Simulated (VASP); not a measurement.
# Density of states of LaPt₂

LaPt₂, cubic, space group Fd3̄m (No. 227), a = 7.774 Å. Computed with PBEsol and spin–orbit coupling in VASP (6 × 6 × 6 k-points). Zero is the Fermi level.

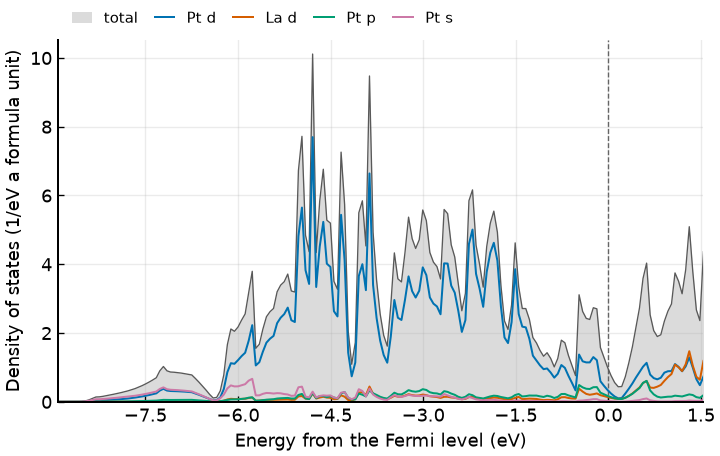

At the Fermi level there are 0.94 states per eV and formula unit. The filled states reach without a break from zero down to about −8.4 eV and hold 23 electrons a formula unit; taken together they are mostly Pt d (about 70 %). The run's other 8 electrons a formula unit lie deeper. The curves by orbital and the shares of the total count only what lies inside spheres round the atoms; the rest lies between them. PBEsol puts the empty La 4f states 2 to 3 eV too low.

The run (VASP, SCF and DOS, PBEsol, spin-orbit, LaPt2, 6 atoms, k-mesh 6×6×6, cutoff 400 eV) took 2.4 min on 4 MPI ranks of Intel Xeon Platinum 8124M at 3.00GHz (Skylake/Cascade Lake), shared host.
